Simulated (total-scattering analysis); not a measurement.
# Heating corundum-type Al₂O₃: energy and volume

720 atoms of corundum-type Al₂O₃ were heated step by step at zero pressure. The method: classical molecular dynamics, Morse and Coulomb pair potential with partial charges (Pedone, Malavasi, Menziani, Cormack and Segre, J. Phys. Chem. B 110, 11780 (2006)). Each point is an average over 5.2 ps; the energy holds the mean potential energy and 3/2 kT of motion. The run at 3090 K is left out, neither a sound crystal nor a full liquid.

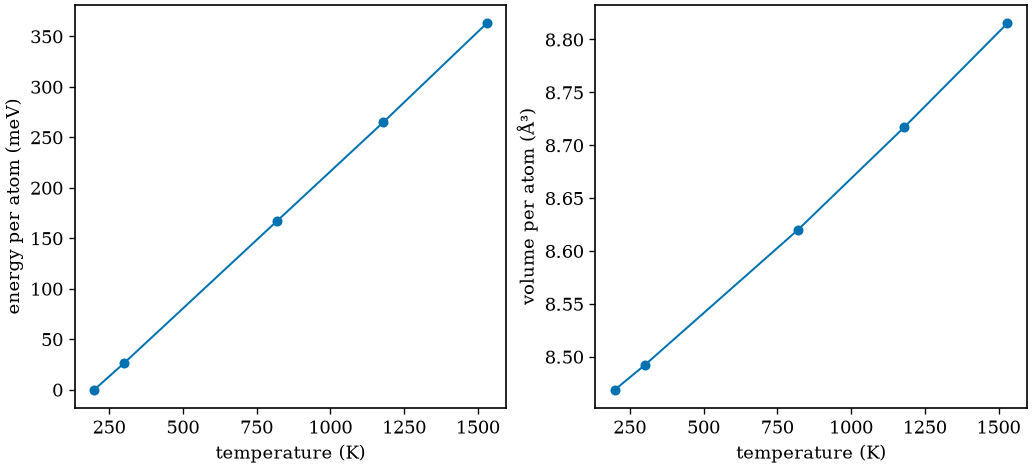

In the crystal the energy rises in a nearly straight line. Up to 820 K its slope is 3.14 k per atom (k is Boltzmann's constant). Classical mechanics gives 3 k for atoms on harmonic springs, half in motion and half in the springs: the rule of Dulong and Petit. The small difference comes from forces that aren't quite harmonic. Quantum effects, which this run leaves out, would lower it at low temperature. The volume per atom grows with it. A straight line up to 820 K means a linear expansion coefficient of 9.6 × 10⁻⁶ per K (a third of the relative slope of the volume). That is this potential's value, not a measured one. None of the runs shown melted in its few picoseconds. A small perfect crystal without a surface can be heated well beyond its melting point before it melts.

| T (K) | state | energy from the first point (meV/atom) | volume (Å³/atom) |
| --- | --- | --- | --- |
| 200 | crystal | 0.0 | 8.469 |
| 300 | crystal | 26.0 | 8.492 |
| 820 | crystal | 167.2 | 8.620 |
| 1180 | crystal | 265.0 | 8.717 |
| 1530 | crystal | 362.8 | 8.815 |

Unless a measurement is named, the values are calculated.

The run (LAMMPS, dynamics of 58339 steps in all, Al2O3, 720 atoms) took 3.8 min on 1 thread of Intel Xeon Platinum 8488C (Sapphire Rapids), shared host.
